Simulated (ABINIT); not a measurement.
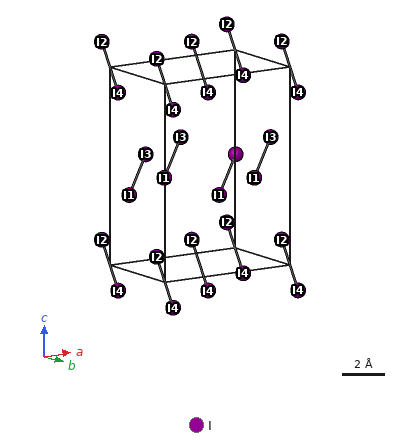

Figure 1. The structure (ball-and-stick view of the cell 2 times as large as that of the calculation, set on its symmetry axes, seen at an oblique angle; atoms are numbered from 1 in the order of the input). An atom can appear more than once, as a periodic image. Near neighbours in the periodic cell (some may lie outside the picture): I has 1 I at 2.68 Å.

## Effective mass calculation, with input and output: I (part 1 of 2)

The run: effective mass calculation of I (Cmce, 4 atoms in the cell). Method and program: Kohn-Sham DFT of a periodic cell, PBE, PseudoDojo NC SR PBE v0.4.1 standard, no spin polarisation (ABINIT 10.8.3).

The structure derives from an entry of the Crystallography Open Database.

### The input
```
# Datasets
ndtset 3

# Pseudopotentials
pp_dirpath "./"
pseudos "I.upf"

# Structure
acell 4.353113857 4.353113857 9.79344 Angstrom
rprim
     0.8350424821    -0.5501854715     0.0000000000
     0.8350424821     0.5501854715     0.0000000000
     0.0000000000     0.0000000000     1.0000000000
ntypat 1
znucl 53
natom 4
typat 1 1 1 1
chkprim 0
chksymtnons 0
tolsym 1.0e-6
xred
   0.6493000000   0.3507000000   0.3844000000
   0.1493000000   0.8507000000   0.1156000000
   0.3507000000   0.6493000000   0.6156000000
   0.8507000000   0.1493000000   0.8844000000

# Plane-wave basis
ecut 26.0

# Exchange and correlation
ixc 11

# Bands and occupations
occopt 1

# SCF cycle
nstep 80
diemac 6.0

# Output
iomode 3
prteig 0
prtebands 0

# Dataset 1: ground state
kptopt1 1
ngkpt1 5 5 2
nshiftk1 1
shiftk1 0.0 0.0 0.0
nband1 14
tolvrs1 1.0e-14
prtden1 1
prtwf1 0

# Datasets 2 and 3: the band edges
kptopt2 0
nkpt2 2
kpt2
  0.0 0.0 0.0
  0.4000000000 0.4000000000 0.0
istwfk2 2*1
nband2 20
getden2 1
kptopt3 0
nkpt3 2
kpt3
  0.0 0.0 0.0
  0.4000000000 0.4000000000 0.0
istwfk3 2*1
nband3 20
getden3 1

# Dataset 2: bands at fixed density
iscf2 -2
nbdbuf2 2
tolwfr2 1.0e-20
nstep2 200

# Dataset 3: effective masses
iscf3 -3
getwfk3 2
rfelfd3 2
rfdir3 1 1 1
nqpt3 1
qpt3 0.0 0.0 0.0
tolwfr3 1.0e-20
nbdbuf3 2
nstep3 200
efmas3 1
efmas_bands3 14 14 15 15
efmas_calc_dirs3 1
efmas_n_dirs3 5
efmas_dirs3
  1 0 0
  0 1 0
  0 0 1
  1 1 0
  1 1 1
efmas_ntheta3 60
prtwf3 0
prtden3 0
prtpot3 0
```

Launch command:
```bash
abinit run.abi > log 2>&1
```

### The program's output
```
.Version 10.8.3 of ABINIT
 DATASET    1 : space group Cm c a (# 64); Bravais oC (1-face-center ortho.)
================================================================================
 Values of the parameters that define the memory need for DATASET  1.
     intxc =       0    ionmov =       0      iscf =       7    lmnmax =       6
     lnmax =       6     mgfft =      90  mpssoang =       3    mqgrid =    4249
     natom =       4  nloc_mem =       1    nspden =       1   nspinor =       1
    nsppol =       1      nsym =       8    n1xccc =    2501    ntypat =       1
    occopt =       1   xclevel =       2
       mpw =        7334          nfft =      144000          nkpt =          18
================================================================================
================================================================================

 DATASET    2 : space group Cm c a (# 64); Bravais oC (1-face-center ortho.)
================================================================================
 Values of the parameters that define the memory need for DATASET  2.
     intxc =       0    ionmov =       0      iscf =      -2    lmnmax =       6
     lnmax =       6     mgfft =      90  mpssoang =       3    mqgrid =    4249
     natom =       4  nloc_mem =       1    nspden =       1   nspinor =       1
    nsppol =       1      nsym =       8    n1xccc =    2501    ntypat =       1
    occopt =       1   xclevel =       2
       mpw =        7355          nfft =      144000          nkpt =           2
================================================================================
================================================================================

 DATASET    3 : space group Cm c a (# 64); Bravais oC (1-face-center ortho.)
================================================================================
 Values of the parameters that define the memory need for DATASET  3 (RF).
     intxc =       0      iscf =      -3    lmnmax =      18     lnmax =       6
     mgfft =      90  mpssoang =       3    mqgrid =    4249     natom =       4
  nloc_mem =       1    nspden =       1   nspinor =       1    nsppol =       1
      nsym =       8    n1xccc =    2501    ntypat =       1    occopt =       1
   xclevel =       2
      nfft =      144000          nkpt =           2
================================================================================
================================================================================

--------------------------------------------------------------------------------
------------- Echo of variables that govern the present computation ------------
--------------------------------------------------------------------------------
 -outvars: echo values of preprocessed input variables --------
            acell      8.2261929846E+00  8.2261929846E+00  1.8506919431E+01 Bohr
              amu      1.26904470E+02
          chkprim           0
      chksymtnons           0
           diemac      6.00000000E+00
             ecut      2.60000000E+01 Hartree
           getden1          0
           getden2          1
           getden3          1
           getwfk1          0
           getwfk2          0
           getwfk3          2
             iscf1          7
             iscf2         -2
             iscf3         -3
              ixc          11
           jdtset        1    2    3
           kptopt1          1
           kptopt2          0
           kptopt3          0
         kptrlatt        5    0    0      0    5    0      0    0    2
          kptrlen1     3.70138389E+01
          kptrlen2     3.00000000E+01
          kptrlen3     3.00000000E+01
            natom           4
            nband1         14
            nband2         20
            nband3         20
           nbdbuf1          0
           nbdbuf2          2
           nbdbuf3          2
           ndtset           3
            ngfft          40      40      90
             nkpt1         18
             nkpt2          2
             nkpt3          2
             nqpt1          0
             nqpt2          0
             nqpt3          1
            nstep1         80
            nstep2        200
            nstep3        200
             nsym           8
           ntypat           1
        optdriver1          0
        optdriver2          0
        optdriver3          1
           prtden1          1
           prtden2          1
           prtden3          0
        prtebands           0
           prteig           0
            prtwf1          0
            prtwf2          1
            prtwf3          0
           rfelfd1          0
           rfelfd2          0
           rfelfd3          2
            rprim      8.3504248210E-01 -5.5018547150E-01  0.0000000000E+00
                       8.3504248210E-01  5.5018547150E-01  0.0000000000E+00
                       0.0000000000E+00  0.0000000000E+00  1.0000000000E+00
           shiftk1     0.00000000E+00  0.00000000E+00  0.00000000E+00
           shiftk2     5.00000000E-01  5.00000000E-01  5.00000000E-01
           shiftk3     5.00000000E-01  5.00000000E-01  5.00000000E-01
          spgroup          64
           tolsym      1.00000000E-06
           tolvrs1     1.00000000E-14
           tolvrs2     0.00000000E+00
           tolvrs3     0.00000000E+00
           tolwfr1     0.00000000E+00
           tolwfr2     1.00000000E-20
           tolwfr3     1.00000000E-20
            typat      1  1  1  1
           useylm1          0
           useylm2          0
           useylm3          1
           xangst      3.6350350000E+00 -7.1515297197E-01  3.7645983360E+00
                       3.6350350000E+00  1.6798670279E+00  1.1321216640E+00
                       3.6350350000E+00  7.1515297197E-01  6.0288416640E+00
                       3.6350350000E+00 -1.6798670279E+00  8.6613183360E+00
            xcart      6.8692206081E+00 -1.3514432552E+00  7.1140598291E+00
                       6.8692206081E+00  3.1744886107E+00  2.1393998862E+00
                       6.8692206081E+00  1.3514432552E+00  1.1392859601E+01
                       6.8692206081E+00 -3.1744886107E+00  1.6367519544E+01
             xred      6.4930000000E-01  3.5070000000E-01  3.8440000000E-01
                       1.4930000000E-01  8.5070000000E-01  1.1560000000E-01
                       3.5070000000E-01  6.4930000000E-01  6.1560000000E-01
                       8.5070000000E-01  1.4930000000E-01  8.8440000000E-01
            znucl       53.00000

================================================================================

 chkinp: Checking input parameters for consistency, jdtset=   1.

 chkinp: Checking input parameters for consistency, jdtset=   2.

 chkinp: Checking input parameters for consistency, jdtset=   3.

================================================================================
== DATASET  1 ==================================================================

--- !DatasetInfo
iteration_state: {dtset: 1, }
dimensions: {natom: 4, nkpt: 18, mband: 14, nsppol: 1, nspinor: 1, nspden: 1, mpw: 7334, }
cutoff_energies: {ecut:  26.0, pawecutdg:  -1.0, }
electrons: {nelect:   2.80000000E+01, charge:   0.00000000E+00, occopt:   1.00000000E+00, tsmear:   1.00000000E-02, }
meta: {optdriver: 0, ionmov: 0, optcell: 0, iscf: 7, paral_kgb: 0, }
...

 Exchange-correlation functional for the present dataset will be:
  GGA: Perdew-Burke-Ernzerhof functional - ixc=11
  J.P.Perdew, K.Burke, M.Ernzerhof, PRL 77, 3865 (1996)

 Real(R)+Recip(G) space primitive vectors, cartesian coordinates (Bohr,Bohr^-1):
 R(1)=  6.8692206 -4.5259319  0.0000000  G(1)=  0.0727885 -0.1104745  0.0000000
 R(2)=  6.8692206  4.5259319  0.0000000  G(2)=  0.0727885  0.1104745  0.0000000
 R(3)=  0.0000000  0.0000000 18.5069194  G(3)=  0.0000000  0.0000000  0.0540338
 Unit cell volume ucvol=  1.1507463E+03 bohr^3
 Angles (23,13,12)=  9.00000000E+01  9.00000000E+01  6.67594760E+01 degrees

 getcut: wavevector=  0.0000  0.0000  0.0000  ngfft=  40  40  90
         ecut(hartree)=     26.000   => boxcut(ratio)=   2.11844

--- Pseudopotential description ------------------------------------------------
- pspini: atom type   1  psp file is ./I.upf
  53.00000   7.00000  171031                  znucl, zion, pspdat
12 -101130 2 -1 1196                          pspcod,pspxc,lmax,lloc,mmax
     nproj     2     2     2

   2.14710357E+03                                ecore*ucvol(ha*bohr**3)
--------------------------------------------------------------------------------

================================================================================

--- !BeginCycle
iteration_state: {dtset: 1, }
solver: {iscf: 7, nstep: 80, nline: 4, wfoptalg: 0, }
tolerances: {tolvrs: 1.00E-14, }
...

     iter   Etot(hartree)      deltaE(h)  residm     vres2
 ETOT  1  -51.690659380811    -5.169E+01 1.762E-02 1.955E+01
 ETOT  2  -51.736164771747    -4.551E-02 4.023E-03 1.078E+00
 ETOT  3  -51.736338867612    -1.741E-04 3.253E-05 5.893E-02
 ETOT  4  -51.736345896725    -7.029E-06 4.952E-06 8.114E-03
 ETOT  5  -51.736346830919    -9.342E-07 3.482E-08 2.848E-04
 ETOT  6  -51.736346878712    -4.779E-08 5.453E-09 3.951E-06
 ETOT  7  -51.736346879454    -7.417E-10 7.804E-11 1.535E-07
 ETOT  8  -51.736346879499    -4.505E-11 9.101E-12 1.221E-08
 ETOT  9  -51.736346879501    -2.700E-12 5.453E-13 1.868E-10
 ETOT 10  -51.736346879501     3.411E-13 7.895E-14 1.313E-11
 ETOT 11  -51.736346879501    -4.547E-13 5.015E-15 1.695E-13
 ETOT 12  -51.736346879502    -3.979E-13 7.007E-16 1.076E-14
 ETOT 13  -51.736346879502     2.416E-13 4.683E-17 2.191E-16

 At SCF step   13       vres2   =  2.19E-16 < tolvrs=  1.00E-14 =>converged.

 Cartesian components of stress tensor (hartree/bohr^3)
  sigma(1 1)= -2.93784321E-05  sigma(3 2)=  0.00000000E+00
  sigma(2 2)= -3.54084163E-05  sigma(3 1)=  0.00000000E+00
  sigma(3 3)= -8.71723071E-05  sigma(2 1)=  0.00000000E+00

--- !ResultsGS
iteration_state: {dtset: 1, }
comment   : Summary of ground state results
lattice_vectors:
- [  6.8692206,  -4.5259319,   0.0000000, ]
- [  6.8692206,   4.5259319,   0.0000000, ]
- [  0.0000000,   0.0000000,  18.5069194, ]
lattice_lengths: [   8.22619,    8.22619,   18.50692, ]
lattice_angles: [ 90.000,  90.000,  66.759, ] # degrees, (23, 13, 12)
lattice_volume:   1.1507463E+03
convergence: {deltae:  2.416E-13, res2:  2.191E-16, residm:  4.683E-17, diffor: null, }
etotal    :  -5.17363469E+01
entropy   :   0.00000000E+00
fermie    :   4.15062901E-02
cartesian_stress_tensor: # hartree/bohr^3
- [ -2.93784321E-05,   0.00000000E+00,   0.00000000E+00, ]
- [  0.00000000E+00,  -3.54084163E-05,   0.00000000E+00, ]
- [  0.00000000E+00,   0.00000000E+00,  -8.71723071E-05, ]
pressure_GPa:   1.4903E+00
xred      :
- [  6.4930E-01,   3.5070E-01,   3.8440E-01,  I]
- [  1.4930E-01,   8.5070E-01,   1.1560E-01,  I]
- [  3.5070E-01,   6.4930E-01,   6.1560E-01,  I]
- [  8.5070E-01,   1.4930E-01,   8.8440E-01,  I]
cartesian_forces: # hartree/bohr
- [  2.42449367E-19,  -8.39902394E-03,  -1.57047682E-02, ]
- [ -2.62622045E-19,  -8.39902394E-03,   1.57047682E-02, ]
- [ -2.56089326E-20,   8.39902394E-03,   1.57047682E-02, ]
- [  4.57816104E-20,   8.39902394E-03,  -1.57047682E-02, ]
force_length_stats: {min:   1.78096420E-02, max:   1.78096420E-02, mean:   1.78096420E-02, }
...

 Integrated electronic density in atomic spheres:
 ------------------------------------------------
 Atom  Sphere_radius  Integrated_density
    1        2.00000          2.83773367
    2        2.00000          2.83773367
    3        2.00000          2.83773367
    4        2.00000          2.83773367
================================================================================

 ----iterations are completed or convergence reached----

 Mean square residual over all n,k,spin=   41.327E-20; max=  46.831E-18
 reduced coordinates (array xred) for    4 atoms
       0.649300000000      0.350700000000      0.384400000000
       0.149300000000      0.850700000000      0.115600000000
       0.350700000000      0.649300000000      0.615600000000
       0.850700000000      0.149300000000      0.884400000000
 rms dE/dt=  1.7065E-01; max dE/dt=  2.9065E-01; dE/dt below (all hartree)
    1      -0.038013410095      0.038013410095      0.290646879631
    2      -0.038013410095      0.038013410095     -0.290646879631
    3       0.038013410095     -0.038013410095     -0.290646879631
    4       0.038013410095     -0.038013410095      0.290646879631

 cartesian coordinates (angstrom) at end:
    1      3.63503500001318    -0.71515297197215     3.76459833600000
    2      3.63503500001318     1.67986702793458     1.13212166400000
    3      3.63503500001318     0.71515297197215     6.02884166400000
    4      3.63503500001318    -1.67986702793458     8.66131833600000

 cartesian forces (hartree/bohr) at end:
    1      0.00000000000000    -0.00839902394053    -0.01570476819347
    2     -0.00000000000000    -0.00839902394053     0.01570476819347
    3     -0.00000000000000     0.00839902394053     0.01570476819347
    4      0.00000000000000     0.00839902394053    -0.01570476819347
 frms,max,avg= 1.0282402E-02 1.5704768E-02   0.000E+00  0.000E+00  0.000E+00 h/b

 cartesian forces (eV/Angstrom) at end:
    1      0.00000000000000    -0.43189517609824    -0.80757165029225
    2     -0.00000000000000    -0.43189517609824     0.80757165029225
    3     -0.00000000000000     0.43189517609824     0.80757165029225
    4      0.00000000000000     0.43189517609824    -0.80757165029225
 frms,max,avg= 5.2874235E-01 8.0757165E-01   0.000E+00  0.000E+00  0.000E+00 e/A
 length scales=  8.226192984624  8.226192984624 18.506919430510 bohr
              =  4.353113857000  4.353113857000  9.793440000000 angstroms
 Fermi (or HOMO) energy (hartree) =   0.04151   Average Vxc (hartree)=  -0.29617
 Eigenvalues (hartree) for nkpt=  18  k points:
 kpt#   1, nband= 14, wtk=  0.02000, kpt=  0.0000  0.0000  0.0000 (reduced coord)
  -0.45879   -0.44197   -0.38233   -0.34732   -0.12680   -0.07694   -0.02427   -0.02189
  -0.00477   -0.00019    0.00031    0.02139    0.03905    0.04151
 prteigrs : prtvol=0 or 1, do not print more k-points.

--- !EnergyTerms
iteration_state     : {dtset: 1, }
comment             : Components of total free energy in Hartree
kinetic             :  1.25696221163879E+01
hartree             :  5.15476593995822E+00
xc                  : -1.58336118732642E+01
Ewald energy        : -4.14535117656729E+01
psp_core            :  1.86583565405736E+00
local_psp           : -2.17233885685111E+01
non_local_psp       :  7.68394161754316E+00
total_energy        : -5.17363468795016E+01
total_energy_eV     : -1.40781771789417E+03
band_energy         : -3.85978349294216E+00
...

 Cartesian components of stress tensor (hartree/bohr^3)
  sigma(1 1)= -2.93784321E-05  sigma(3 2)=  0.00000000E+00
  sigma(2 2)= -3.54084163E-05  sigma(3 1)=  0.00000000E+00
  sigma(3 3)= -8.71723071E-05  sigma(2 1)=  0.00000000E+00

-Cartesian components of stress tensor (GPa)         [Pressure=  1.4903E+00 GPa]
- sigma(1 1)= -8.64343315E-01  sigma(3 2)=  0.00000000E+00
- sigma(2 2)= -1.04175157E+00  sigma(3 1)=  0.00000000E+00
- sigma(3 3)= -2.56469782E+00  sigma(2 1)=  0.00000000E+00

================================================================================
== DATASET  2 ==================================================================
```
